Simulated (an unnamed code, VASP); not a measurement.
## Bi2Te2Se: VASP beside the unnamed code

Wanted: the spread between two codes on one cell, functional and k mesh.

Program: the unnamed code. Level of theory: plane waves, with VASP 6.6.1 beside it; band structure at LDA and band structure at PBE. Results are calculated unless marked as measured.

## (1) Starting point

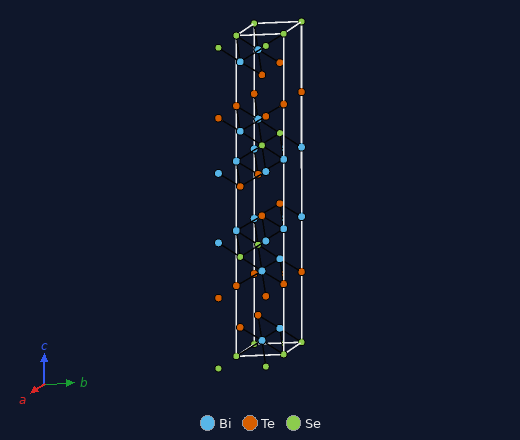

The cell as given, slightly off an axis (bismuth blue, tellurium orange, selenium green). 2×1×1 cells are drawn. This picture shows the conventional cell, with its axes. Bonds to atoms that aren't drawn are left out. Some periodic images of atoms are drawn too.

Coordinates:

```xyz
5
Lattice="2.1533 1.2432 9.9985 -2.1533 1.2432 9.9985 0.0000 -2.4865 9.9985" Properties=species:S:1:pos:R:3 pbc="T T T"
Bi    0.0000    0.0000   11.7498
Bi    0.0000    0.0000   18.2456
Te    0.0000    0.0000   23.4086
Te    0.0000    0.0000    6.5868
Se    0.0000    0.0000    0.0000
```

## (2) VASP: band structure, LDA

Levels along a path test the potential and the projectors away from the mesh points.

Lines of VASP's logs that name or quote its potential files are left out.

INCAR reads:

```
SYSTEM = Bi2Te2Se
PREC = Accurate
ENCUT = 350
EDIFF = 1E-06
NELM = 100
ISMEAR = 0
SIGMA = 0.03
LREAL = .FALSE.
ALGO = Normal
GGA = CA
NBANDS = 39
LORBIT = 11
LWAVE = .FALSE.
LCHARG = .FALSE.
KPAR = 4
```

POSCAR reads:

```
Bi2Te2Se
1.0
    2.1533498687      1.2432371263      9.9984670000
   -2.1533498687      1.2432371263      9.9984670000
    0.0000000000     -2.4864742527      9.9984670000
Bi Te Se
2 2 1
Direct
    0.3917212400      0.3917212400      0.3917212400
    0.6082787600      0.6082787600      0.6082787600
    0.7804048700      0.7804048700      0.7804048700
    0.2195951300      0.2195951300      0.2195951300
    0.0000000000      0.0000000000      0.0000000000
```

KPOINTS reads:

```
Automatic mesh
0
Gamma
6 6 6
0 0 0
```

KPOINTS_OPT reads:

```
Line mode
8
Line-mode
Reciprocal
  0.00000000   0.00000000   0.00000000 GAMMA
  0.50000000   0.00000000   0.00000000 L

  0.50000000   0.00000000   0.00000000 L
  0.50000000   0.17697408  -0.17697408 B1

  0.82302592   0.50000000   0.17697408 B
  0.50000000   0.50000000   0.50000000 Z

  0.50000000   0.50000000   0.50000000 Z
  0.00000000   0.00000000   0.00000000 GAMMA

  0.00000000   0.00000000   0.00000000 GAMMA
  0.33848704   0.00000000  -0.33848704 X

  0.66151296   0.33848704   0.00000000 Q
  0.50000000   0.50000000   0.00000000 F

  0.50000000   0.50000000   0.00000000 F
  0.66151296   0.66151296   0.17697408 P1

  0.66151296   0.66151296   0.17697408 P1
  0.50000000   0.50000000   0.50000000 Z

  0.50000000   0.00000000   0.00000000 L
  0.82302592   0.33848704   0.33848704 P
```

The projector-augmented-wave data sets are Bi_d, Te and Se (LDA family, release 64).

On the command line:

```sh
> mpirun -np 4 vasp_std
```

Numbers of over 12 decimals in the logs are rounded to 6 here.

What it wrote:

```text
[banner, memory and clock lines left out]
running    4 mpi-ranks, on    1 nodes
 distrk:  each k-point on    1 cores,    4 groups
 distr:  one band on    1 cores,    1 groups

 POSCAR found type information on POSCAR BiTeSe
 POSCAR found :  3 types and       5 ions
 LDA part: xc-table for (Slater(with rela. corr.)+CA(PZ))
 , standard interpolation
 POSCAR, INCAR and KPOINTS ok, starting setup
 FFT: planning ... GRIDC
 FFT: planning ... GRID_SOFT
 FFT: planning ... GRID
 WAVECAR not read
 entering main loop
       N       E                     dE             d eps       ncg     rms          rms(c)
DAV:   1     0.383653688254E+03    0.38365E+03   -0.17470E+04  2512   0.925E+02
DAV:   2     0.186118978053E+02   -0.36504E+03   -0.34445E+03  2657   0.279E+02
DAV:   3    -0.210586296750E+02   -0.39671E+02   -0.38658E+02  3186   0.109E+02
DAV:   4    -0.225767202847E+02   -0.15181E+01   -0.15130E+01  2935   0.237E+01
DAV:   5    -0.226472238241E+02   -0.70504E-01   -0.70499E-01  3544   0.465E+00    0.697E+00
DAV:   6    -0.222011711118E+02    0.44605E+00   -0.43247E-01  3249   0.430E+00    0.493E+00
DAV:   7    -0.221966170246E+02    0.45541E-02   -0.27761E-01  3215   0.173E+00    0.138E+00
DAV:   8    -0.221893329684E+02    0.72841E-02   -0.24321E-02  2957   0.988E-01    0.425E-01
DAV:   9    -0.221894780115E+02   -0.14504E-03   -0.64738E-03  2862   0.290E-01    0.847E-02
DAV:  10    -0.221894533537E+02    0.24658E-04   -0.32395E-04  3485   0.949E-02    0.494E-02
DAV:  11    -0.221894581884E+02   -0.48347E-05   -0.65866E-05  2870   0.323E-02    0.230E-02
DAV:  12    -0.221894596661E+02   -0.14777E-05   -0.11529E-05  3175   0.195E-02    0.412E-03
DAV:  13    -0.221894598666E+02   -0.20046E-06   -0.58915E-07  1783   0.408E-03
   1 F= -.22189460E+02 E0= -.22189412E+02  d E =-.961597E-04
 Start KPOINTS_OPT (optional k-point list driver)
k-point batch [1-32\72]
       N       E                     dE             ncg
DAV:   1     0.199329982917E+04   -0.18312E+05     2512
DAV:   2    -0.969965240064E+04   -0.11693E+05     2643
DAV:   3    -0.110107460603E+05   -0.13111E+04     3031
DAV:   4    -0.110619376636E+05   -0.51192E+02     2972
DAV:   5    -0.110641188215E+05   -0.21812E+01     3493
DAV:   6    -0.110641569779E+05   -0.38156E-01     3370
DAV:   7    -0.110641577506E+05   -0.77271E-03     3565
DAV:   8    -0.110641577631E+05   -0.12440E-04     3139
DAV:   9    -0.110641577634E+05   -0.33121E-06     1880
[...]
k-point batch [65-72\72]
       N       E                     dE             ncg
DAV:   1     0.236072840358E+05   -0.85368E+04      624
DAV:   2     0.206652463218E+05   -0.29420E+04      656
DAV:   3     0.203505922115E+05   -0.31465E+03      767
DAV:   4     0.203390718461E+05   -0.11520E+02      744
DAV:   5     0.203385107992E+05   -0.56105E+00      922
DAV:   6     0.203385031383E+05   -0.76609E-02      824
DAV:   7     0.203385029483E+05   -0.19002E-03      938
DAV:   8     0.203385029455E+05   -0.28090E-05      689
DAV:   9     0.203385029453E+05   -0.13832E-06      482
```

Hardware: 4 MPI ranks of AMD EPYC 7R43 (Zen 3), shared host.

Parts of OUTCAR (step 2):

```text
ion  position               nearest neighbor table
   1  0.392  0.392  0.392-   3 2.99   3 2.99   3 2.99   5 3.04   5 3.04   5 3.04
   2  0.608  0.608  0.608-   4 2.99   4 2.99   4 2.99   5 3.04   5 3.04   5 3.04
   3  0.780  0.780  0.780-   1 2.99   1 2.99   1 2.99
   4  0.220  0.220  0.220-   2 2.99   2 2.99   2 2.99
   5  0.000  0.000  0.000-   2 3.04   1 3.04   2 3.04   2 3.04   1 3.04   1 3.04

  LATTYP: Found a trigonal (rhomboedric) cell.
 ALAT       =    10.3030042492
 COS(alpha) =     0.9126362165

 Subroutine GETGRP returns: Found 12 space group operations
 (whereof 12 operations were pure point group operations)

The static configuration has the point symmetry D_3d.

 Found     32 irreducible k-points:

   k-points           NKPTS =     32   k-points in BZ     NKDIM =     32   number of bands    NBANDS=     39

   dimension x,y,z NGX =    64 NGY =   64 NGZ =   64
   dimension x,y,z NGXF=   128 NGYF=  128 NGZF=  128

   ENCUT  =  350.0 eV  25.72 Ry    5.07 a.u.  15.72 15.72 15.72*2*pi/ulx,y,z

   NELECT =      48.0000    total number of electrons

 k-points in reciprocal lattice and weights: Automatic mesh
   0.00000000  0.00000000  0.00000000       0.005
   0.16666667  0.00000000 -0.00000000       0.028
   0.33333333 -0.00000000  0.00000000       0.028
   0.50000000  0.00000000 -0.00000000       0.014
   0.16666667  0.16666667 -0.00000000       0.028
   0.33333333  0.16666667 -0.00000000       0.056
   0.50000000  0.16666667 -0.00000000       0.056
  -0.33333333  0.16666667  0.00000000       0.056
  -0.16666667  0.16666667  0.00000000       0.028
[...]
-0.33333333  0.50000000  0.33333333       0.028
   0.50000000  0.50000000  0.50000000       0.005

 average (electrostatic) potential at core
       1-105.6068       2-105.6068       3 -89.3724       4 -89.3724       5 -58.5911

 E-fermi :   5.4250

 k-point     1 :       0.0000    0.0000    0.0000
  band No.  band energies     occupation
    ...
     20       4.0219      2.00000
     21       4.0219      2.00000
     22       4.5177      2.00000
     23       4.5177      2.00000
     24       5.4040      1.67703
     25       5.4459      0.32297
     26       6.5319      0.00000
     27       6.5319      0.00000
     28       7.3740      0.00000
     29       7.9723      0.00000
    ...

 k-point     2 :       0.1667    0.0000   -0.0000
  band No.  band energies     occupation
    ...
     20       3.7920      2.00000
     21       4.2994      2.00000
     22       4.4095      2.00000
     23       4.5376      2.00000
     24       4.8560      2.00000
     25       6.5958      0.00000
     26       7.2249      0.00000
     27       7.2661      0.00000
     28       7.6245      0.00000
     29       8.1272      0.00000
    ...

 k-point     3 :       0.3333   -0.0000    0.0000
  band No.  band energies     occupation
    ...
     20       3.1074      2.00000
     21       3.1422      2.00000
     22       4.3410      2.00000
     23       4.4599      2.00000
     24       4.8939      2.00000
     25       6.4519      0.00000
     26       7.4568      0.00000
     27       7.9476      0.00000
     28       8.3236      0.00000
     29       9.0339      0.00000
    ...

  Total        0.0034727      0.0034727      1.3505400      0.0000000     -0.0000000      0.0000000
  in kB        0.0346435      0.0346435     13.4730153      0.0000000     -0.0000000      0.0000000
  external PRESSURE =       4.5141008 kB  Pullay stress =       0.0000000 kB

  energy-cutoff  :      350.00
  volume of cell :      160.60
      direct lattice vectors                 reciprocal lattice vectors
     2.153349869  1.243237126  9.998467000     0.232196359  0.134058631  0.033338444
    -2.153349869  1.243237126  9.998467000    -0.232196359  0.134058631  0.033338444
     0.000000000 -2.486474253  9.998467000     0.000000000 -0.268117261  0.033338444

 POSITION                                       TOTAL-FORCE (eV/Angst)
 -----------------------------------------------------------------------------------
      0.00000     -0.00000     11.74984         0.000000      0.000000     -0.298374
      0.00000     -0.00000     18.24557         0.000000     -0.000000      0.298374
      0.00000     -0.00000     23.40856         0.000000     -0.000000      0.628907
      0.00000     -0.00000      6.58684         0.000000      0.000000     -0.628907
      0.00000      0.00000      0.00000         0.000000      0.000000      0.000000
 -----------------------------------------------------------------------------------
    total drift:                                0.000000      0.000000     -0.000000

  FREE ENERGIE OF THE ION-ELECTRON SYSTEM (eV)
  ---------------------------------------------------
  free  energy   TOTEN  =       -22.1894598666 eV

  energy  without entropy=      -22.1893637069  energy(sigma->0) =      -22.18941179

 total charge
# of ion       s       p       d       tot
------------------------------------------
    1        1.608   1.152   9.956  12.717
    2        1.608   1.152   9.956  12.717
    3        1.405   1.950   0.026   3.381
    4        1.405   1.950   0.026   3.381
    5        1.483   2.313   0.025   3.822
--------------------------------------------------
tot          7.510   8.518  19.988  36.017

[... 3 further parts left out ...]
```

The run ends at a pressure of 0.45 GPa, with forces up to 0.63 eV/Å.

## (3) the unnamed code: band structure, LDA

The unnamed code runs on its default PAW (the set named soft_2) files.

The same cell, functional (in two slightly different forms), mesh and smearing now go to the unnamed code, which takes its cutoff from its data sets.

input.yaml reads:

```yaml
crystal:
  lattice:
    - [2.1533498687, 1.2432371263, 9.998467]
    - [-2.1533498687, 1.2432371263, 9.998467]
    - [0.0, -2.4864742527, 9.998467]
  atoms:
    - { symbol: Bi, position: [0.39172124, 0.39172124, 0.39172124] }
    - { symbol: Bi, position: [0.60827876, 0.60827876, 0.60827876] }
    - { symbol: Te, position: [0.78040487, 0.78040487, 0.78040487] }
    - { symbol: Te, position: [0.21959513, 0.21959513, 0.21959513] }
    - { symbol: Se, position: [0.0, 0.0, 0.0] }
hamiltonian:
  xc: lda
  pseudopotentials: { kind: paw }
kpoints:
  mp_grid: { grid: [6, 6, 6] }
  band_path:
    path:
      - [0.0, 0.0, 0.0]
      - [0.14286, 0.0, 0.0]
      - [0.28571, 0.0, 0.0]
      - [0.5, 0.0, 0.0]
      - [0.5, 0.02528, -0.02528]
      - [0.5, 0.10113, -0.10113]
      - [0.5, 0.15169, -0.15169]
      - [0.77688, 0.5, 0.22312]
      - [0.68459, 0.5, 0.31541]
      - [0.54615, 0.5, 0.45385]
      - [0.5, 0.5, 0.5]
      - [0.35714, 0.35714, 0.35714]
      - [0.14286, 0.14286, 0.14286]
      - [0.0, 0.0, 0.0]
      - [0.09671, 0.0, -0.09671]
      - [0.19342, 0.0, -0.19342]
      - [0.33849, 0.0, -0.33849]
      - [0.63844, 0.36156, 0.0]
      - [0.56922, 0.43078, 0.0]
      - [0.52307, 0.47693, 0.0]
      - [0.5, 0.5, 0.0]
      - [0.56922, 0.56922, 0.07585]
      - [0.61537, 0.61537, 0.12641]
      - [0.66151, 0.66151, 0.17697]
      - [0.61537, 0.61537, 0.26927]
      - [0.54615, 0.54615, 0.40771]
      - [0.5, 0.5, 0.5]
      - [0.59229, 0.09671, 0.09671]
      - [0.68459, 0.19342, 0.19342]
      - [0.82303, 0.33849, 0.33849]
    npoints: 1
scf:
  occupations: { method: gaussian, width: 0.03 }
  n_extra_bands: 8
output:
  forces: true
  stress: true
  eigenvalues: true
```

On the command line:

```sh
> dft run input.yaml --threads 2 --pin off --max-ram 4608MiB --backend cpu --events-out ev --progress --plain --runs-dir out
```

What it wrote:

```text
basis.fft_grid_basis auto: the FFT boxes are laid along the combinations [[1, 0, -1], [0, 1, -1], [0, 0, 1]] of the cell's own vectors, 4.307, 4.307 and 10.303 Å long. The dense box has 30×30×72 points. Along the cell's own vectors, as sized, it would have 72×72×72, 5.76 times as many. Of the 12 symmetry operations that the crystal satisfies within crystal.symmetry.tolerance (time reversal apart; of a slab, those tha [...]
scf.n_extra_bands = 8 over 39 filled bands (N_el = 78.0): the run solves 47 bands
Engine: dft, aarch64-unknown-linux-gnu
Pseudopotentials: kind: paw
Pseudopotential: Bi, paw, valence charge 15, recommended cutoff 420 eV (normal), Bi.paw
Pseudopotential: Te, paw, valence charge 16, recommended cutoff 420 eV (normal), Te.paw
Pseudopotential: Se, paw, valence charge 16, recommended cutoff 420 eV (normal), Se.paw
Functional definition: SPW92
  exchange = slater_x
  correlation = pw_c
Crystal: 5 atoms, lattice volume = 160.603 Å³
Basis set: ecut = 420 eV, 3129 PW (Γ), FFT grids on a1−a3, a2−a3, a3
Bands: 47, of which v1, the nominal top of the filled ones, is band 39 counted from 1 (38 counted from 0)
Symmetry: 12 space group operations
Space group: R-3m (ITA 166), of the structure as read, at distance tolerance 5.4e-5 Å
k-points: 32 of 216
Non-local potential: Bi, projectors of the file, l = 0: 2, l = 1: 2, l = 2: 2, l = 3: 2
Non-local potential: Te, projectors of the file, l = 0: 2, l = 1: 2, l = 2: 2, l = 3: 2
Non-local potential: Se, projectors of the file, l = 0: 2, l = 1: 2, l = 2: 3, l = 3: 1
PAW form: soft (Blöchl's): semilocal exchange-correlation on the pseudo side does not see the compensation charge
PAW frozen core: Bi, regenerated for the run's functional, and the local potential with it (the file was generated under x = pbe(κ = 0.804, μ = 0.219515), c = pbe(β = 0.066725))
PAW frozen core: Te, regenerated for the run's functional, and the local potential with it (the file was generated under x = pbe(κ = 0.804, μ = 0.219515), c = pbe(β = 0.066725))
PAW frozen core: Se, regenerated for the run's functional, and the local potential with it (the file was generated under x = pbe(κ = 0.804, μ = 0.219515), c = pbe(β = 0.066725))
PAW one-centre angular grid: Bi, 590 points (default); XC on 64 Gauss nodes
PAW one-centre angular grid: Te, 590 points (default); XC on 64 Gauss nodes
PAW one-centre angular grid: Se, 590 points (default); XC on 64 Gauss nodes
Initial density: superposition of atomic densities (neutral atoms: chi_scale 0, normalization atom), corrected by the library's trained network
Initial wavefunctions: pseudopotential atomic-orbital guess
Functional: x = slater, c = lda
SCF iter   1: F=—  HF=-43210.701605 eV  |F-HF|=—  |Δ(HF+E_count)|=         —  Δρ=4.26e-3  dr2=3.71e-2  ethr=1.77e-3  ⟨swp⟩=8.8  Hψ=6692  notcnv=0  defer=8
preconditioner: auto → Kerker (q_TF=auto, 2.419 Å⁻¹)  [metal: Δε(μ)=0.016 eV  Ē_g=8.881 eV  σ=0.030 eV  W_gap=0.30  n_scr=42 (ndim 8)  ℏωp=15.5 eV  f_vac=0.037  D(μ)=0.32/eV (n_scr^D=0)]
SCF iter   2: F=—  HF=-43210.694792 eV  |F-HF|=—  |Δ(HF+E_count)|=   6.81e-3  Δρ=2.35e-3  dr2=1.22e-2  ethr=4.76e-5  ⟨swp⟩=2.1  Hψ=1967  notcnv=0  defer=50
preconditioner: auto → Resta (q_TF=auto, 2.419 Å⁻¹)  ε∞=4.0  [insulator: Δε(μ)=0.035 eV  Ē_g=8.884 eV  σ=0.030 eV  W_gap=0.59  n_scr=42 (ndim 8)  ℏωp=15.5 eV  f_vac=0.036  D(μ)=0.25/eV (n_scr^D=0)  ε∞_Penn≈4.0]
SCF iter   3: F=—  HF=-43210.692974 eV  |F-HF|=—  |Δ(HF+E_count)|=   1.82e-3  Δρ=4.01e-4  dr2=5.72e-4  ethr=1.57e-5  ⟨swp⟩=2.4  Hψ=2053  notcnv=0  defer=50
SCF iter   4: F=—  HF=-43210.692950 eV  |F-HF|=—  |Δ(HF+E_count)|=   2.34e-5  Δρ=2.12e-4  dr2=5.05e-4  ethr=7.34e-7  ⟨swp⟩=2.3  Hψ=2099  notcnv=0  defer=50
SCF iter   5: F=—  HF=-43210.692898 eV  |F-HF|=—  |Δ(HF+E_count)|=   5.29e-5  Δρ=4.07e-5  dr2=3.39e-6  ethr=6.47e-7  ⟨swp⟩=1.8  Hψ=1537  notcnv=0  defer=50
SCF iter   6: F=—  HF=-43210.692907 eV  |F-HF|=—  |Δ(HF+E_count)|=   9.50e-6  Δρ=1.93e-5  dr2=7.53e-7  ethr=4.35e-9  ⟨swp⟩=2.0  Hψ=2695  notcnv=0  defer=50
SCF iter   7: F=—  HF=-43210.692907 eV  |F-HF|=—  |Δ(HF+E_count)|=   3.64e-9  Δρ=6.65e-6  dr2=1.14e-7  ethr=9.65e-10  ⟨swp⟩=2.0  Hψ=2696  notcnv=0  defer=50
SCF iter   8: F=-43210.692907 eV  HF=-43210.692907 eV  |F-HF|=7.28e-11  |Δ(HF+E_count)|=   2.97e-8  Δρ=2.28e-6  dr2=1.50e-8  ethr=1.28e-10  ⟨swp⟩=10.7  Hψ=6247  notcnv=0
SCF 1 converged in 8 iterations: F = -43210.692907 eV  dr2 = 1.50e-8
  greatest PAW one-centre occupation: 1.000 electrons in one spin orbital (limit 2), on the Se atom at site 4 (counted from 0), in its partial waves of l = 2
NSCF: frozen V_eff on 30 k-points
SCF converged after 8 iterations
Free energy (F): -43210.692907 eV
Harris-Foulkes:  -43210.692907 eV  (|F-HF|=7.28e-11)
Internal energy: -43210.692845 eV  (E = F + TS)
E sigma→0 (E₀):  -43210.692876 eV
Entropy (-TS):   -0.000062 eV (-0.012 meV/atom)
Fermi energy:    8.653136 eV
--- Per-component energies (eV) ---
  E_band       = -1134.527637
  E_kinetic    = 1089.632984
  E_local      = -8758.604765  (includes V_loc(G=0)·N_el)
  E_nonlocal   = -68.219997
  E_hartree    = 4166.061713
  E_xc         = -654.829849
  E_vxc        = -600.488308  (∫ρ·V_xc dr)
  E_paw        = -31551.738084  (= ΣΔE_a)
  E_vpaw       = -1128.973967  (= ΣTr[D̂ρ^β])
  E_aug_tail   = -0.002082  (compensation charges beyond the density's cutoff)
  E_ewald      = -7436.557680
  E_core_change = 3.564915  (= ΣΔE_core)
  E_smearing   = -0.000062  (= −TS)
  E_closure    = -0.000000  (closes the sum)
  Σ components = -43210.692907   (vs F -43210.692907, Δ=0.00e0)
--- Forces (eV/Å), atoms counted from 1 ---
  atom   1  Bi     0.00000000     0.00000000    -0.27269229
  atom   2  Bi     0.00000000    -0.00000000     0.27269229
  atom   3  Te     0.00000000    -0.00000000     0.58609409
  atom   4  Te     0.00000000     0.00000000    -0.58609409
  atom   5  Se     0.00000000    -0.00000000     0.00000000
  max |Σ_I F_I| component: 4.63e-18 eV/Å
--- Stress (GPa, compression-positive) ---
        0.070691       0.000000      -0.000000
        0.000000       0.070691      -0.000000
       -0.000000      -0.000000       1.424158
  P = ⅓ Tr σ = 0.5218 GPa (5.218 kbar)
--- Band table (eV; the first three rows and the last of 32) ---
  k-point 0: bands = [... 35 lower, 7.2644, 7.7605, 7.7605, 8.6242, 8.6821, 9.7692, 9.7692, 10.6147, ... 4 higher]
  k-point 1: bands = [... 35 lower, 7.5297, 7.6498, 7.7567, 8.0861, 9.8346, 10.4598, 10.5011, 10.8628, ... 4 higher]
  k-point 2: bands = [... 35 lower, 6.3715, 7.5718, 7.7009, 8.1171, 9.6913, 10.6886, 11.1780, 11.5668, ... 4 higher]
  k-point 31: bands = [... 35 lower, 7.3588, 7.6189, 7.6189, 8.1074, 9.1824, 9.9978, 9.9978, 10.5425, ... 4 higher]
```

It took 12 s on 2 threads of Arm Neoverse V1, shared host; peak memory 0.52 GiB.

(Continued in part 2 of 2.)

[Lines on the potential files, build, host, timing and source positions are cut from VASP's logs without a mark.]

[Logs are printed without paths, hosts, clocks, repeated set-up lines and the standing remarks that a program may print on its own settings, such as how far it seeks lower states.]

[Hosts, paths, dates, database ids (printed as entryN), source tags and the programs' standing remarks are cut or masked in the printed files.]
